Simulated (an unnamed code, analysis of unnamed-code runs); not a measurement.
# V_Cl (+1) in a 108-atom cell of SrClF (P4/nmm), part 2 of 2

Wanted: the geometry of V_Cl at charge +1 in SrClF (P4/nmm), and the states that it brings. We take a cell of 108 host atoms with 1 Cl taken out.

unnamed code; plane-wave PAW DFT, LDA; relaxation and single points of a defect supercell at fixed charge in a uniform background.

So far: Starting point; Relaxing the atoms, LDA.

### 3. Single point on the relaxed structure

Level of this step: plane-wave PAW DFT, LDA; single point of a charged defect supercell on the structure relaxed with LDA (unnamed code).

This run also reports how far each state near the gap is spread.

File qp1.point/input.yaml:

```yaml
crystal:
  checkpoint: "../qp1.relax_smeared.run"
  host: checkpoint
total_charge: 1
basis:
  ecutwfc: 420
  xc_grid: 2
hamiltonian:
  xc: lda
kpoints:
  mp_grid: { grid: [1, 1, 1] }
scf:
  occupations: { method: fermi_dirac, width: 0.01 }
  max_iter: 60
output:
  forces: true
  eigenvalues: true
  charged_corrections:
    epsilon: [3.08, 3.08, 3.02]
    static_epsilon: [7.75, 7.75, 7.61]
    defect_position: [0.5, 0.333333, 0.321948]
  eigenstates: { localisation: true }
  populations: true
  band_densities: [{ bands: [v1, v1] }, { bands: [c1, c1] }]
  write_density: true
  write_potential: true
  volumetric_format: npy
checkpoint:
  write: "../qp1.point.run"
  compress: false
  write_wavefunctions: false
  write_every: 100000
```

Started as:

```sh
$ dft run input.yaml --threads 4 --pin off --max-ram 15073MiB --backend cpu --events-out ev --progress --plain --runs-dir out
```

Numbers of over 12 decimals in the logs are rounded to 6 here.

The log of the run:

```text
[...]
Warning: at least one further symmetry operation maps every atom of the structure, as the run holds it, onto an atom to within 2.13e-5 (fractional), and is not used: no operation is sought that the atoms, as the run holds them, miss by more than 2.00e-5, [...]
crystal.checkpoint: the structure is that of <dir>, a `relax` run, at its step 5: its result, under lda at a charge of 1 e; 107 atoms read, 0 with a starting moment; no density is read with it (checkpoint.read); crystal.structure_sha256 for this input is
[...]
Crystal: 107 atoms, lattice volume = 1975.673 Å³
Basis set: ecut = 420 eV, 38661 PW (Γ), exchange–correlation on 162×162×192 points (8 copies of the dense FFT grid, shifted against one another)
Bands: 535, of which v1, the nominal top of the filled ones, is band 428 counted from 1 (427 counted from 0)
Symmetry: 1 space group operations
[...]
k-points: 1
[...]
SCF iter   1: F=—  HF=-189380.265255 eV  |F-HF|=—  |Δ(HF+E_count)|=         —  Δρ=1.13e-2  dr2=2.06e0  ethr=1.77e-3  ⟨swp⟩=8.0  Hψ=2842  notcnv=0  defer=84
[...]
SCF iter   9: F=-189379.670047 eV  HF=-189379.670046 eV  |F-HF|=1.93e-8  |Δ(HF+E_count)|=   2.60e-7  Δρ=1.12e-6  dr2=3.57e-8  ethr=1.17e-11  ⟨swp⟩=27.0  Hψ=5942  notcnv=0
SCF 1 converged in 9 iterations: F = -189379.670047 eV  dr2 = 3.57e-8
[...]
SCF converged after 9 iterations
Free energy (F): -189379.670047 eV
[...]
Internal energy: -189379.670047 eV  (E = F + TS)
E sigma→0 (E₀):  -189379.670047 eV
Fermi energy:    7.591554 eV
[...]
--- Forces (eV/Å), atoms counted from 1 ---
  atom   1  Sr    -0.00009662     0.00111095    -0.00154792
  atom   2  Sr     0.00079267     0.00026416     0.00122580
  [... 34 atoms left out ...]
  atom  37  Sr     0.00017709     0.00002618    -0.00105306
  [... 9 atoms left out ...]
  atom  47  F      0.00031037    -0.00012928     0.00065580
  [... 1 atom left out ...]
  atom  49  Sr     0.00053445    -0.00043765    -0.00032990
  atom  50  Sr     0.00018924     0.00007957    -0.00516505
  atom  51  Cl    -0.00010164    -0.00008331    -0.00027193
  [... 6 atoms left out ...]
  atom  58  F     -0.00028113     0.00012871     0.00051648
  atom  59  F     -0.00036400     0.00037011     0.00112309
  [... 12 atoms left out ...]
  atom  72  Sr    -0.00028122     0.00033792    -0.00071883
  [... 11 atoms left out ...]
  atom  84  Sr     0.00008764     0.00001378    -0.00114545
  [... 10 atoms left out ...]
  atom  95  F      0.00055670    -0.00031681     0.00096203
  [... 12 atoms left out ...]
  max |Σ_I F_I| component: 2.24e-5 eV/Å
[...]
F Makov-Payne    = n/a  (the rows are of the electrons' constant alone; dft place-levels tells what screens the charge)
[...]
--- Band table (eV) ---
[...]
--- Löwdin populations: 107 sites ---
  site symbol       q [e]
     0     Sr      8.3285
     1     Sr      8.3257
  [... 34 atoms left out ...]
    36     Sr      8.3124
  [... 9 atoms left out ...]
    46      F      7.7649
  [... 1 atom left out ...]
    48     Sr      8.3124
    49     Sr      8.3176
    50     Cl      7.6820
  [... 6 atoms left out ...]
    57      F      7.7649
    58      F      7.7649
  [... 12 atoms left out ...]
    71     Sr      8.3124
  [... 11 atoms left out ...]
    83     Sr      8.3124
  [... 10 atoms left out ...]
    94      F      7.7649
  [... 12 atoms left out ...]
  spilling = 0.009308 (of n_electrons = 856.000000)
--- Band densities, each state counted as filled ---
  window                                       electrons  max residual (eV)  cut levels
  bands: [v1, v1]                               2.000000             1.8e-9           1
  bands: [c1, c1]                               2.000000             2.6e-4           0
```

The job ended after 53 s (4 threads of Arm Neoverse V1, shared host; peak memory 2.7 GiB; 3.4 min of CPU time).

From eigenstates.tsv, first k-point; energies on the run's zero. The participation number counts the atoms that a state is spread over, of 107; bands count from 0.

```csv
spin,band,energy (eV),occupation,participation,largest share on,share
both,422,4.968,2.00,25.8,Cl51,0.06
both,423,4.968,2.00,25.8,Cl40,0.06
both,424,4.973,2.00,17.5,Cl10,0.09
both,425,5.034,2.00,45.9,Cl28,0.05
both,426,5.064,2.00,28.5,Cl10,0.06
both,427,5.064,2.00,28.5,Cl69,0.06
both,428,10.112,0.00,17.5,Sr37,0.07
both,429,10.625,0.00,91.3,Sr55,0.02
both,430,11.449,0.00,94.8,Sr37,0.02
both,431,11.449,0.00,79.9,Cl28,0.02
both,432,11.531,0.00,80.6,Sr43,0.02
```

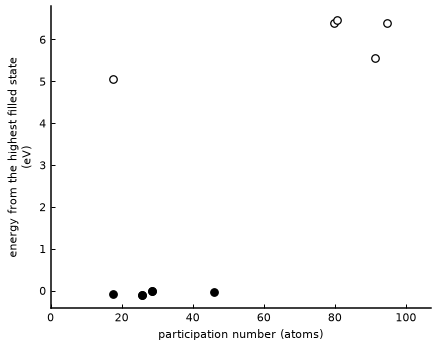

States next to the filling edge at the first k-point: energy against spread. Filled marks are occupied, open marks empty.

Under LDA at the zone centre alone, the highest filled state is spread over 28 of 107 atoms, and the lowest empty one, 5.05 eV above it, is spread over 18 of 107 atoms.

Löwdin populations of the atoms near the centre, and their excess over far atoms of the same element, which can also hold differences between inequivalent host sites (the log counts sites from 0):

```csv
atom,distance from the centre (Å),electrons,excess
F59,3.01,7.765,0.001
F58,3.01,7.765,0.001
F47,3.02,7.765,0.001
F95,3.02,7.765,0.001
Sr49,3.13,8.312,-0.016
Sr37,3.14,8.312,-0.016
Sr84,3.14,8.312,-0.016
Sr72,3.15,8.312,-0.016
```

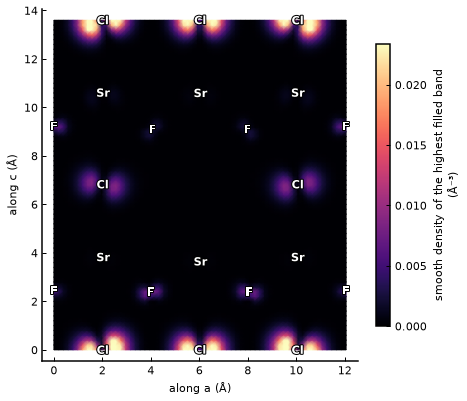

Smooth density of the highest filled band in the ac plane at fractional y = 0.333, through the centre, with atoms of Sr and Cl and F within 0.45 Å of it.

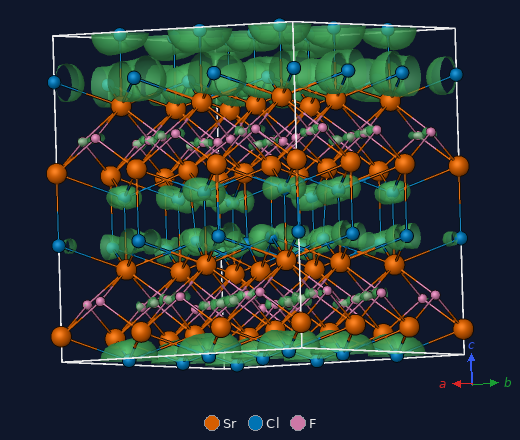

Surface of smooth density of the highest filled band = 0.0033 Å⁻³, which holds about 70 % of the integral of its size.

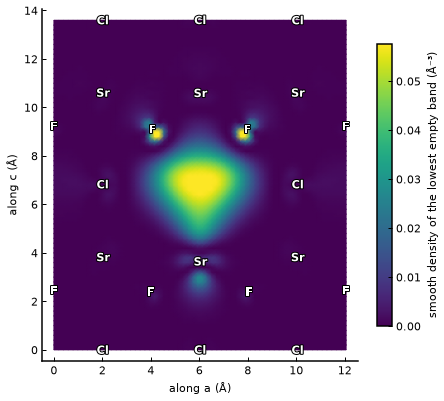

Smooth density of the lowest empty band in the ac plane at fractional y = 0.333, through the centre, with atoms of Sr and Cl and F within 0.45 Å of it.

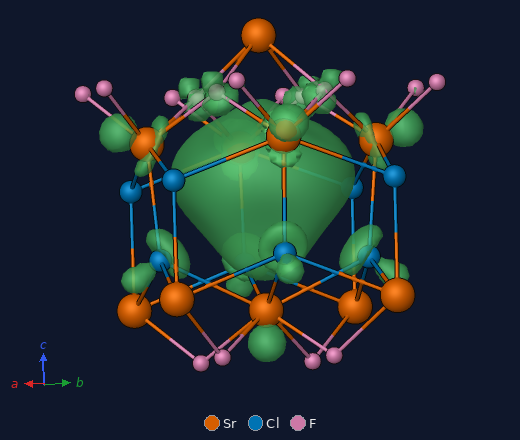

Surface of smooth density of the lowest empty band = 0.0094 Å⁻³, which holds about 70 % of the integral of its size. Atoms within 5.5 Å of the centre are drawn.

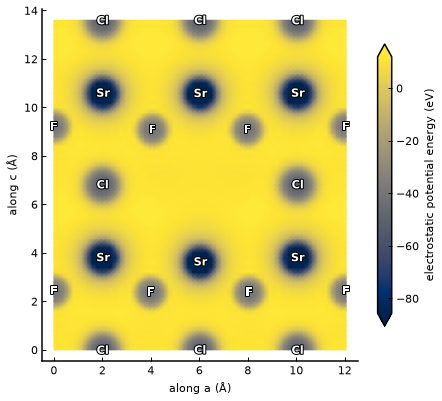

Electrostatic potential energy in the ac plane at fractional y = 0.333, through the centre, with atoms of Sr and Cl and F within 0.45 Å of it. With pseudopotentials it is smooth inside the atoms' cores, unlike the true potential.

From the caveats of place-levels on the LDA run of this state at the zone centre alone, each cut to its opening words:

- charge +1: its only k-point is the zone centre, where a defect's energies can be off by tenths of an eV or more
- charge +1: its displacements don't fall off away from the defect: farther atoms stand 0.017 Å off the host's places

### 4. Results

```
charge                                                                 : +1
total moment                                                           : none, the run has no spin polarisation
energy gained in the first finished relaxation of this state as set up : 2.63 eV, from the randomly displaced start
largest displacement from the ideal sites                              : 0.18 Å
atoms nearest to the centre                                            : F 3.01, F 3.01, F 3.02, F 3.02, Sr 3.13, Sr 3.14, Sr 3.14, Sr 3.15, Sr 3.17 Å
correction by place-levels, image charge and alignment (LDA)           : 0.10 eV
highest filled state at the first k-point                              : spread over 28 of 107 atoms
lowest empty state at the first k-point                                : 5.05 eV above it, spread over 18 of 107 atoms
```

**Reading.** At charge +1 the cell relaxes by 2.63 eV from its start (a figure that depends in part on that start) in its first finished relaxation; after the last one (LDA) atoms stand up to 0.18 Å from the ideal sites; at the first k-point the highest filled state is spread over 28 of 107 atoms and the lowest empty one lies 5.05 eV above it. place-levels (LDA) holds charge +1 at 0 μB, and puts (+1/0) at 4.50 eV above the valence top, with a gap of 5.53 eV. The energy fell by 2.629 eV from the randomly displaced start; against the sites as typed, Cl40 ends farthest off, by 0.18 Å, once the mean shift is taken out. Against a neutral run at the same places, place-levels reads the difference in charge as narrow (1.67 Å where it is widest against the cell, wide from 2.09 Å); the carrier so read can be that of either run. What this leaves open: sampling at the zone centre alone can move energies of charged and open-shell states by tenths of an eV or more in cells of this size; LDA makes the gap too small and tends to spread out bound carriers.

[Logs are printed without paths, hosts, clocks, repeated set-up lines and the standing remarks that a program may print on its own settings, such as how far it seeks lower states.]

[Hosts, paths, dates, database ids (printed as entryN), source tags and the programs' standing remarks are cut or masked in the printed files.]

[A defect's name tells the site on which it was built; relaxed atoms can leave that site.]

[For some hosts the program warned that the k-mesh of the response run may be too coarse for force constants and the static dielectric constant; such warnings are not shown here.]
